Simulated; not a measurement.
# BH₄ (doublet): correlated methods under varied settings at scale of all distances = 1.280

Aim: run BH₄ (doublet) at one geometry under a spread of methods and options, and see what each costs and gives.

Method: the settings change from run to run; program: unnamed code, Gaussian basis.

13 further runs of the same task are left out: 12 that didn't finish, 1 set aside as unsound or not needed.

### Step 1. What is computed

The geometry derives from a PBE0/def2-TZVP stationary point (not a proven minimum). All distances are scaled together.

5 atoms, charge 0, spin multiplicity 2.

Atoms are counted from 1 here; the program's logs count them from 0.

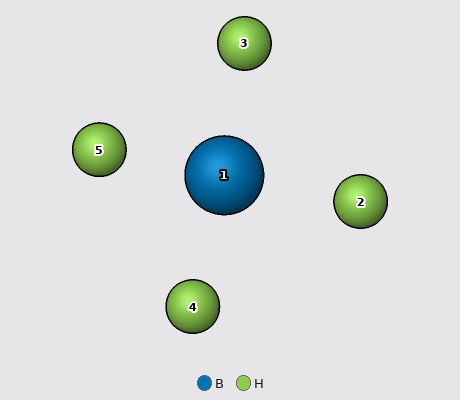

The structure; boron blue, hydrogen green; atoms are numbered from 1 in the order of the file.

### Step 2. NEVPT4(SD)(5,3)/def2-mTZVP

Input file in.yaml:

```yaml
crystal:
  periodic: [false, false, false]
  atoms:
    - {symbol: B, position_ang: [0.000000, 0.000000, 0.000000]}
    - {symbol: H, position_ang: [0.530797, 1.039994, 1.037636]}
    - {symbol: H, position_ang: [-0.543139, -1.033848, 1.037390]}
    - {symbol: H, position_ang: [-0.528399, 1.035067, -1.043767]}
    - {symbol: H, position_ang: [0.540741, -1.041213, -1.031259]}
basis:
  gaussian: {orbitals: def2-mTZVP}
magnetization: {spin_polarized: false, initial_magnetization: 1}
correlation: {method: fic_nevpt4_sd, electrons: outside_noble_gas, active_space: {window: {electrons: 5, orbitals: 3}, states: [{multiplicity: 2, weights: [1, 0.5, 1]}], root: 1}}
```

On the command line:

```
> dft run in.yaml --threads 1 --pin off --events-out ev --progress --plain --max-ram 2393MiB
```

Output:

```text
Functional definition: HF
  name "HF"
  cite "Fock, Z. Phys. 61, 126 (1930) doi:10.1007/BF01340294"
  parent pbe
  exchange = exact_x
  correlation = 0
575 factors; integrals over basis functions are off by at most 1.3e-7 eV
mean field evaluation 1: about -727.4243 eV, gradient 8.6e0 eV
mean field evaluation 2: about -727.4248 eV, gradient 8.6e0 eV
mean field evaluation 4: about -727.9601 eV, gradient 6.4e-1 eV
mean field evaluation 8: about -727.9622 eV, gradient 1.2e-4 eV
mean field evaluation 16: about -727.7449 eV, gradient 1.8e0 eV
mean field -727.96218055 eV, -26.7521167047 hartree, gradient 1.7e-6 eV, S^2 0.750000; 2 other end points of the search recorded, 0 dependent functions left out
reference -727.96218055 eV, -26.7521167047 hartree; 5, 4 occupied and 26, 27 virtual orbitals, 575 factors
state -727.94778610 eV, -26.7515877185 hartree
state -725.62848682 eV, -26.6663550419 hartree
state -725.62848450 eV, -26.6663549568 hartree
state -727.94778610 eV, -26.7515877185 hartree; corrected -731.65506098 eV, -26.8878275573 hartree
state -725.62848682 eV, -26.6663550419 hartree; corrected -729.77058855 eV, -26.8185744729 hartree
state -725.62848450 eV, -26.6663549568 hartree; corrected -729.77058623 eV, -26.8185743878 hartree
an earlier search ended where averaged states of different weights were degenerate, so these states were given the mean of their weights and the orbitals were optimised with it
Total energy: -729.77058855 eV, -26.8185744729 hartree
```

It took 2.6 s on 1 thread of Intel Xeon at 2.50GHz, shared host.

From the report: 1 determinant; active occupations (of the averaged states) 1.70, 1.70, 1.60.

### Step 3. BCCD(T) on UHF/STO-3G

Input file in.yaml:

```yaml
crystal:
  periodic: [false, false, false]
  atoms:
    - {symbol: B, position_ang: [0.000000, 0.000000, 0.000000]}
    - {symbol: H, position_ang: [0.530797, 1.039994, 1.037636]}
    - {symbol: H, position_ang: [-0.543139, -1.033848, 1.037390]}
    - {symbol: H, position_ang: [-0.528399, 1.035067, -1.043767]}
    - {symbol: H, position_ang: [0.540741, -1.041213, -1.031259]}
basis:
  gaussian: {orbitals: STO-3G}
magnetization: {spin_polarized: true, initial_magnetization: 1}
correlation: {method: bccd_t, electrons: outside_noble_gas}
accuracy: high
scf: {omitted_lower_state_checks: [cluster_reference]}
output: {forces: true}
```

Same command.

Output:

```text
Functional definition: HF
  name "HF"
  cite "Fock, Z. Phys. 61, 126 (1930) doi:10.1007/BF01340294"
  parent pbe
  exchange = exact_x
  correlation = 0
these checks for a lower state are left out or cut short: cluster_reference
125 factors; integrals over basis functions are off by at most 3.9e-8 eV
mean field evaluation 1: about -715.3032 eV, gradient 9.8e0 eV
mean field evaluation 2: about -715.3041 eV, gradient 9.7e0 eV
mean field evaluation 4: about -716.5963 eV, gradient 1.9e0 eV
mean field evaluation 8: about -716.7432 eV, gradient 3.0e-4 eV
mean field evaluation 16: about -715.6011 eV, gradient 5.0e0 eV
mean field -716.73756120 eV, -26.3396195521 hartree, gradient 7.8e-8 eV, S^2 0.891763; 2 other end points of the search recorded, 0 dependent functions left out
1 core orbitals not correlated: weight in the atoms' cores, before any rotation towards them, 1.000 or more for the frozen orbitals, at most 0.000 for the correlated occupied ones
reference -716.73756120 eV, -26.3396195521 hartree; 4, 3 occupied and 4, 5 virtual orbitals, 125 factors
second order -1.68230459 eV of doubles, -0.00000000 eV of singles
cycle   1  -2.34670460 eV  change   -6.6e-1 eV  update   8.9e-2
cycle   2  -2.95656194 eV  change   -6.1e-1 eV  update   5.6e-2
cycle   3  -3.05929223 eV  change   -1.0e-1 eV  update   2.7e-2
cycle   4  -3.07695493 eV  change   -1.8e-2 eV  update   9.1e-3
cycle   5  -3.06965669 eV  change    7.3e-3 eV  update   2.6e-3
cycle   6  -3.07028362 eV  change   -6.3e-4 eV  update   1.3e-3
cycle   7  -3.07128867 eV  change   -1.0e-3 eV  update   4.8e-4
cycle   8  -3.07032537 eV  change    9.6e-4 eV  update   1.5e-4
cycle   9  -3.07090423 eV  change   -5.8e-4 eV  update   4.4e-5
cycle  10  -3.07069226 eV  change    2.1e-4 eV  update   1.8e-5
cycle  11  -3.07072043 eV  change   -2.8e-5 eV  update   3.6e-6
cycle  12  -3.07072142 eV  change   -1.0e-6 eV  update   8.5e-7
cycle  13  -3.07072160 eV  change   -1.8e-7 eV  update   1.7e-7
cycle  14  -3.07072136 eV  change    2.4e-7 eV  update   6.6e-8
cycle  15  -3.07072140 eV  change   -3.7e-8 eV  update   3.5e-8
cycle  16  -3.07072150 eV  change   -1.1e-7 eV  update   6.5e-8
cycle  17  -3.07072160 eV  change   -1.0e-7 eV  update   2.6e-8
cycle  18  -3.07072161 eV  change   -9.6e-9 eV  update   8.0e-9
cycle  19  -3.07072161 eV  change    2.3e-9 eV  update   3.0e-9
cycle  20  -3.07072161 eV  change   3.2e-10 eV  update   1.2e-9
cycle  21  -3.07072161 eV  change   -1.1e-9 eV  update  5.2e-10
cycle  22  -3.07072161 eV  change  -3.1e-11 eV  update  2.5e-10
perturbative correction -0.06382332 eV, -0.0023454637 hartree
the calculation of the forces begins
Total energy: -719.87210613 eV, -26.4548119536 hartree
Atom 0 at     0.000000     0.000000     0.000000 Å, force    -0.000003     0.000000    -0.000000 eV/Å
Atom 1 at     0.530797     1.039994     1.037636 Å, force    -1.265747    -2.768724    -2.761403 eV/Å
Atom 2 at    -0.543139    -1.033848     1.037390 Å, force     1.298604     2.752364    -2.762502 eV/Å
Atom 3 at    -0.528399     1.035067    -1.043767 Å, force     1.259365    -2.755275     2.777725 eV/Å
Atom 4 at     0.540741    -1.041213    -1.031259 Å, force    -1.292219     2.771635     2.746180 eV/Å
Dipole moment:     0.000000    -0.000000     0.000000 e Å
Checks for a lower state left out: cluster_reference
```

Run time: 1.6 s. Hardware: 1 thread of Intel Xeon at 2.50GHz, shared host.

From the report: ⟨S²⟩ of the determinant 0.892 (pure doublet: 0.75); correlation -3.1345 eV; largest double amplitude 0.09.

### Step 4. BCCD(T) on ROHF/6-31G

Changes to in.yaml since step 3:

```diff
@@ -9,7 +9,7 @@
 basis:
-  gaussian: {orbitals: STO-3G}
-magnetization: {spin_polarized: true, initial_magnetization: 1}
+  gaussian: {orbitals: 6-31G}
+magnetization: {spin_polarized: false, initial_magnetization: 1}
 correlation: {method: bccd_t, electrons: outside_noble_gas}
 accuracy: high
-scf: {omitted_lower_state_checks: [cluster_reference]}
+scf: {lower_state_search: full}
 output: {forces: true}
```

Launched as before.

Output:

```text
Functional definition: HF
  name "HF"
  cite "Fock, Z. Phys. 61, 126 (1930) doi:10.1007/BF01340294"
  parent pbe
  exchange = exact_x
  correlation = 0
411 factors; integrals over basis functions are off by at most 9.1e-9 eV
mean field evaluation 1: about -727.0436 eV, gradient 8.3e0 eV
mean field evaluation 2: about -727.0409 eV, gradient 8.3e0 eV
mean field evaluation 4: about -727.5025 eV, gradient 7.7e-1 eV
mean field evaluation 8: about -727.5066 eV, gradient 4.9e-5 eV
mean field evaluation 16: about -726.3876 eV, gradient 5.4e0 eV
mean field evaluation 32: about -727.5083 eV, gradient 6.0e-1 eV
mean field evaluation 64: about -727.5066 eV, gradient 2.9e-8 eV
mean field evaluation 96: about -725.2505 eV, gradient 7.0e-3 eV
mean field -727.50659163 eV, -26.7353741207 hartree, gradient 2.9e-8 eV, S^2 0.750000; 7 other end points of the search recorded, 0 dependent functions left out
determinant -727.50659163 eV, -26.7353741207 hartree, with singles and doubles -730.76387570 eV, -26.8550771023 hartree
determinant -725.25047079 eV, -26.6524632092 hartree, with singles and doubles -728.83216905 eV, -26.7840881922 hartree
1 core orbitals not correlated: weight in the atoms' cores, before any rotation towards them, 1.000 or more for the frozen orbitals, at most 0.000 for the correlated occupied ones
reference -727.50659163 eV, -26.7353741207 hartree; 4, 3 occupied and 12, 13 virtual orbitals, 411 factors
second order -2.22244410 eV of doubles, -0.07573156 eV of singles
cycle   1  -3.25747495 eV  change   -1.9e-4 eV  update   6.4e-3
cycle   2  -3.25539639 eV  change    2.1e-3 eV  update   2.7e-3
cycle   3  -3.25367018 eV  change    1.7e-3 eV  update   1.8e-3
cycle   4  -3.25276868 eV  change    9.0e-4 eV  update   5.3e-4
cycle   5  -3.25247551 eV  change    2.9e-4 eV  update   1.6e-4
cycle   6  -3.25241845 eV  change    5.7e-5 eV  update   7.7e-5
cycle   7  -3.25242054 eV  change   -2.1e-6 eV  update   2.5e-5
cycle   8  -3.25243041 eV  change   -9.9e-6 eV  update   7.3e-6
cycle   9  -3.25243312 eV  change   -2.7e-6 eV  update   2.0e-6
cycle  10  -3.25243327 eV  change   -1.4e-7 eV  update   4.5e-7
cycle  11  -3.25243317 eV  change    9.2e-8 eV  update   1.3e-7
cycle  12  -3.25243315 eV  change    1.9e-8 eV  update   4.7e-8
cycle  13  -3.25243315 eV  change    6.2e-9 eV  update   2.6e-8
cycle  14  -3.25243290 eV  change    2.5e-7 eV  update   9.8e-8
cycle  15  -3.25243286 eV  change    4.5e-8 eV  update   4.3e-8
cycle  16  -3.25243285 eV  change    9.0e-9 eV  update   1.7e-8
cycle  17  -3.25243285 eV  change   -4.1e-9 eV  update   7.1e-9
cycle  18  -3.25243285 eV  change   -3.9e-9 eV  update   2.1e-9
cycle  19  -3.25243286 eV  change   -1.9e-9 eV  update  7.6e-10
cycle  20  -3.25243286 eV  change  -1.5e-10 eV  update  3.2e-10
perturbative correction -0.09524767 eV, -0.0035002874 hartree
the calculation of the forces begins
Total energy: -730.85427216 eV, -26.8583991109 hartree
Atom 0 at     0.000000     0.000000     0.000000 Å, force    -0.000002     0.000000    -0.000000 eV/Å
Atom 1 at     0.530797     1.039994     1.037636 Å, force    -0.895215    -1.871186    -1.866520 eV/Å
Atom 2 at    -0.543139    -1.033848     1.037390 Å, force     0.917421     1.860129    -1.866790 eV/Å
Atom 3 at    -0.528399     1.035067    -1.043767 Å, force     0.890902    -1.862187     1.877551 eV/Å
Atom 4 at     0.540741    -1.041213    -1.031259 Å, force    -0.913106     1.873244     1.855758 eV/Å
Dipole moment:     0.000000    -0.000000     0.000000 e Å
```

Wall time 4.6 s (1 thread of Intel Xeon at 2.50GHz, shared host).

From the report: correlation -3.3477 eV; largest double amplitude 0.08.

### Step 5. CCSDT(Q)/B on UHF/cc-pVDZ

Changes to in.yaml since step 4:

```diff
@@ -9,7 +9,4 @@
 basis:
-  gaussian: {orbitals: 6-31G}
-magnetization: {spin_polarized: false, initial_magnetization: 1}
-correlation: {method: bccd_t, electrons: outside_noble_gas}
-accuracy: high
-scf: {lower_state_search: full}
-output: {forces: true}
+  gaussian: {orbitals: cc-pVDZ}
+magnetization: {spin_polarized: true, initial_magnetization: 1}
+correlation: {method: ccsdt_q_b, electrons: outside_noble_gas, diis_vectors: 4}
```

The command is unchanged.

Output:

```text
Functional definition: HF
  name "HF"
  cite "Fock, Z. Phys. 61, 126 (1930) doi:10.1007/BF01340294"
  parent pbe
  exchange = exact_x
  correlation = 0
630 factors; integrals over basis functions are off by at most 2.0e-7 eV
mean field evaluation 1: about -727.5865 eV, gradient 6.9e0 eV
mean field evaluation 2: about -727.5863 eV, gradient 6.9e0 eV
mean field evaluation 4: about -728.2845 eV, gradient 1.2e0 eV
mean field evaluation 8: about -728.3497 eV, gradient 1.5e-4 eV
mean field evaluation 16: about -728.3453 eV, gradient 3.1e-1 eV
mean field evaluation 32: about -728.1062 eV, gradient 1.6e0 eV
mean field evaluation 64: about -726.1505 eV, gradient 3.5e0 eV
mean field -728.34959265 eV, -26.7663538367 hartree, gradient 6.7e-6 eV, S^2 0.834569; 5 other end points of the search recorded, 0 dependent functions left out
determinant -728.34959265 eV, -26.7663538367 hartree, with singles and doubles -732.49058030 eV, -26.9185323262 hartree
determinant -726.61544479 eV, -26.7026250783 hartree, with singles and doubles -730.57587482 eV, -26.8481681975 hartree
1 core orbitals not correlated: weight in the atoms' cores, before any rotation towards them, 1.000 or more for the frozen orbitals, at most 0.000 for the correlated occupied ones
reference -728.34959265 eV, -26.7663538367 hartree; 4, 3 occupied and 29, 30 virtual orbitals, 630 factors
second order -3.10008765 eV of doubles, -0.00000000 eV of singles
cycle   1  -3.70361686 eV  change   -6.0e-1 eV  update   8.2e-2
cycle   2  -4.18504385 eV  change   -4.8e-1 eV  update   4.7e-2
cycle   3  -4.28581409 eV  change   -1.0e-1 eV  update   2.2e-2
cycle   4  -4.30839186 eV  change   -2.3e-2 eV  update   1.1e-2
cycle   5  -4.31200474 eV  change   -3.6e-3 eV  update   3.5e-3
cycle   6  -4.31101682 eV  change    9.9e-4 eV  update   1.3e-3
cycle   7  -4.31207068 eV  change   -1.1e-3 eV  update   6.8e-4
cycle   8  -4.31202398 eV  change    4.7e-5 eV  update   2.8e-4
cycle   9  -4.31202933 eV  change   -5.3e-6 eV  update   1.2e-4
cycle  10  -4.31186666 eV  change    1.6e-4 eV  update   6.2e-5
cycle  11  -4.31181279 eV  change    5.4e-5 eV  update   2.5e-5
cycle  12  -4.31178087 eV  change    3.2e-5 eV  update   1.1e-5
cycle  13  -4.31177174 eV  change    9.1e-6 eV  update   5.0e-6
cycle  14  -4.31176750 eV  change    4.2e-6 eV  update   1.9e-6
cycle  15  -4.31176614 eV  change    1.4e-6 eV  update   8.4e-7
cycle  16  -4.31176564 eV  change    5.0e-7 eV  update   3.6e-7
perturbative correction -0.00439354 eV, -0.0001614595 hartree
Total energy: -732.66575182 eV, -26.9249697607 hartree
```

Run time: 17 s. Hardware: 1 thread of Intel Xeon at 2.50GHz, shared host.

From the report: ⟨S²⟩ of the determinant 0.835 (pure doublet: 0.75); correlation -4.3162 eV; T1 0.038; largest double amplitude 0.07.

### Step 6. BCCD(T)/cc-pVDZ

Changes to in.yaml since step 5:

```diff
@@ -10,3 +10,5 @@
   gaussian: {orbitals: cc-pVDZ}
-magnetization: {spin_polarized: true, initial_magnetization: 1}
-correlation: {method: ccsdt_q_b, electrons: outside_noble_gas, diis_vectors: 4}
+magnetization: {spin_polarized: false, initial_magnetization: 1}
+hamiltonian: {xc: {name: PBE0}}
+correlation: {method: bccd_t, electrons: all}
+accuracy: high
```

The command is unchanged.

Output:

```text
Functional definition: PBE0
  name "PBE0"
  cite "Adamo & Barone, J. Chem. Phys. 110, 6158 (1999) doi:10.1063/1.478522"
  cite "Perdew, Burke & Ernzerhof, Phys. Rev. Lett. 77, 3865 (1996) doi:10.1103/PhysRevLett.77.3865"
  parent pbe
  parameter a = 0.25
  parameter kappa = 0.804
  parameter beta = 0.06672455060314922
  exchange = (1 - a)*pbe_x(kappa = kappa, mu = beta*pi^2/3) + a*exact_x
  correlation = pbe_c(beta = beta)
754 factors; integrals over basis functions are off by at most 2.7e-9 eV
mean field evaluation 1: about -734.0209 eV, gradient 7.1e0 eV
mean field evaluation 2: about -734.0183 eV, gradient 7.1e0 eV
mean field evaluation 4: about -734.2443 eV, gradient 4.8e-1 eV
mean field evaluation 8: about -734.2454 eV, gradient 5.3e-4 eV
mean field evaluation 16: about -734.2454 eV, gradient 5.3e-8 eV
mean field -734.24535401 eV, -26.9830190705 hartree, gradient 4.7e-8 eV, S^2 0.750000; 0 other end points of the search recorded, 0 dependent functions left out
mean field evaluation 32: about -728.3455 eV, gradient 2.8e-1 eV
reference -727.93720263 eV, -26.7511987829 hartree; 5, 4 occupied and 29, 30 virtual orbitals, 754 factors
second order -3.54251411 eV of doubles, -0.19254904 eV of singles
cycle   1  -4.29812220 eV  change   -5.6e-1 eV  update   7.2e-2
cycle   2  -4.52911886 eV  change   -2.3e-1 eV  update   2.9e-2
cycle   3  -4.58116912 eV  change   -5.2e-2 eV  update   9.8e-3
cycle   4  -4.58053665 eV  change    6.3e-4 eV  update   2.7e-3
cycle   5  -4.58070351 eV  change   -1.7e-4 eV  update   8.4e-4
cycle   6  -4.58046768 eV  change    2.4e-4 eV  update   3.0e-4
cycle   7  -4.58063347 eV  change   -1.7e-4 eV  update   1.5e-4
cycle   8  -4.58063958 eV  change   -6.1e-6 eV  update   6.5e-5
cycle   9  -4.58064276 eV  change   -3.2e-6 eV  update   1.8e-5
cycle  10  -4.58065683 eV  change   -1.4e-5 eV  update   6.0e-6
cycle  11  -4.58065853 eV  change   -1.7e-6 eV  update   2.2e-6
cycle  12  -4.58065906 eV  change   -5.3e-7 eV  update   8.2e-7
cycle  13  -4.58065870 eV  change    3.6e-7 eV  update   3.0e-7
cycle  14  -4.58065886 eV  change   -1.6e-7 eV  update   1.1e-7
cycle  15  -4.58065901 eV  change   -1.5e-7 eV  update   4.8e-8
cycle  16  -4.58065904 eV  change   -3.2e-8 eV  update   3.0e-8
cycle  17  -4.58065903 eV  change    1.3e-8 eV  update   1.7e-8
cycle  18  -4.58065871 eV  change    3.2e-7 eV  update   1.0e-7
cycle  19  -4.58065867 eV  change    3.5e-8 eV  update   3.7e-8
cycle  20  -4.58065866 eV  change    9.2e-9 eV  update   1.2e-8
cycle  21  -4.58065866 eV  change    4.8e-9 eV  update   4.8e-9
cycle  22  -4.58065866 eV  change    2.9e-9 eV  update   2.2e-9
cycle  23  -4.58065866 eV  change  -3.5e-10 eV  update  8.6e-10
perturbative correction -0.14225895 eV, -0.0052279201 hartree
Total energy: -732.66012023 eV, -26.9247628038 hartree
```

Run time: 9.1 s. Hardware: 1 thread of Intel Xeon at 2.50GHz, shared host.

From the report: correlation -4.7229 eV; largest double amplitude 0.06.

### Step 7. The runs in one table

Where basis and cores are those of an earlier FCI/6-31G run (-730.8907 eV), and the state is the same kind, the miss against it is given.

```tsv
level	correlated	functions	energy (eV)	from FCI (meV)	time
NEVPT4(SD)(5,3)/def2-mTZVP (excited root 1 of an average)	outside noble gas	31	-729.7706		2.6 s
BCCD(T) on UHF/STO-3G	outside noble gas	9	-719.8721		1.6 s
BCCD(T) on ROHF/6-31G	outside noble gas	17	-730.8543	36.4	4.6 s
CCSDT(Q)/B on UHF/cc-pVDZ	outside noble gas	34	-732.6658		17 s
BCCD(T)/cc-pVDZ (on PBE0 orbitals)	all	34	-732.6601		9.1 s
```

### Step 8. Results

| quantity | value |
| --- | --- |
| runs | 5 |
| quickest | BCCD(T) on UHF/STO-3G, 1.6 s |
| slowest | CCSDT(Q)/B on UHF/cc-pVDZ, 17 s |

In words: Total energies in different bases, with other cores or another treatment of relativity can't be set against each other. CCSDT(Q)/B on UHF/cc-pVDZ took 10 times as long as BCCD(T) on UHF/STO-3G; the jobs differ in more than the method.
